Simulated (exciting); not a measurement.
# X-ray absorption near the O K edge of KTaO₃, electron and core hole interacting

KTaO₃, cubic, space group Pm3̄m (No. 221), a = 3.988 Å. The absorbing O atom has two Ta at 1.99 Å as nearest neighbours. The all-electron program exciting solved the Bethe–Salpeter equation for the O K edge on PBEsol bands, with 34 empty bands on 4 × 4 × 4 k-points and a Lorentzian half width of 0.45 eV. The curves differ in how much of the interaction between the excited electron and the core hole they keep.

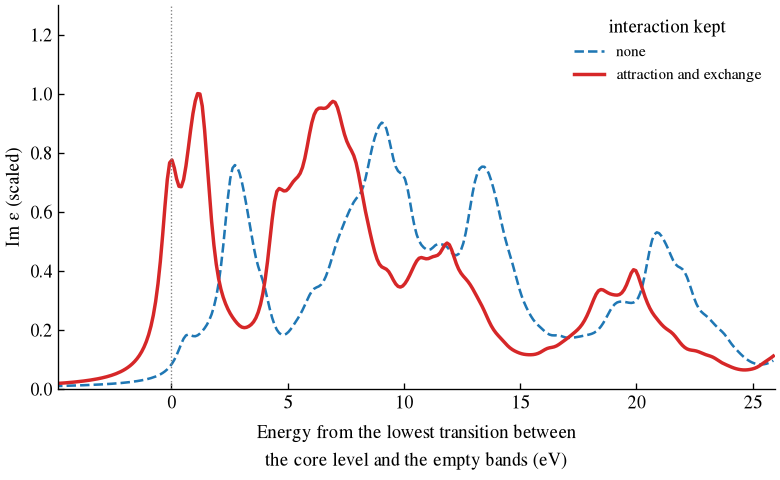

In the range drawn the curve without any interaction is highest at 9.1 eV, the one with the full interaction at 1.2 and 7.0 eV. Of the absorption drawn, the part below 3 eV rises from 11 to 23 %: the attraction between the electron and the hole moves weight down. The first bright line lies 0.1 eV below the plot's zero, too little on such a mesh to tell whether the core hole binds the electron. On 64 k-points such energies aren't converged. Small wiggles at higher energy come partly from the coarse mesh. Absolute edge energies aren't given, since Kohn–Sham levels miss them by far.

Unless a measurement is named, the values are calculated.

Measured cost of this study's runs, whether or not they are used above (exciting, PBEsol, LAPW, KTaO3, 5 atoms, k-mesh 4×4×4), on shared hosts:

| run | empty bands | hardware | runs | wall time |
| --- | --- | --- | --- | --- |
| SCF | – | 2 MPI ranks of Arm Neoverse V1 | 2 | 1.7 to 1.9 min each |
| core-level BSE | 34 | 2 MPI ranks of Arm Neoverse V1 | 1 | 36 min |
| independent-particle core spectrum, from stored matrix elements | 34 | 2 threads of Arm Neoverse V1 | 1 | 3 s |

Each time is that of one step. Some steps read the files of earlier runs, which need not all be listed here.
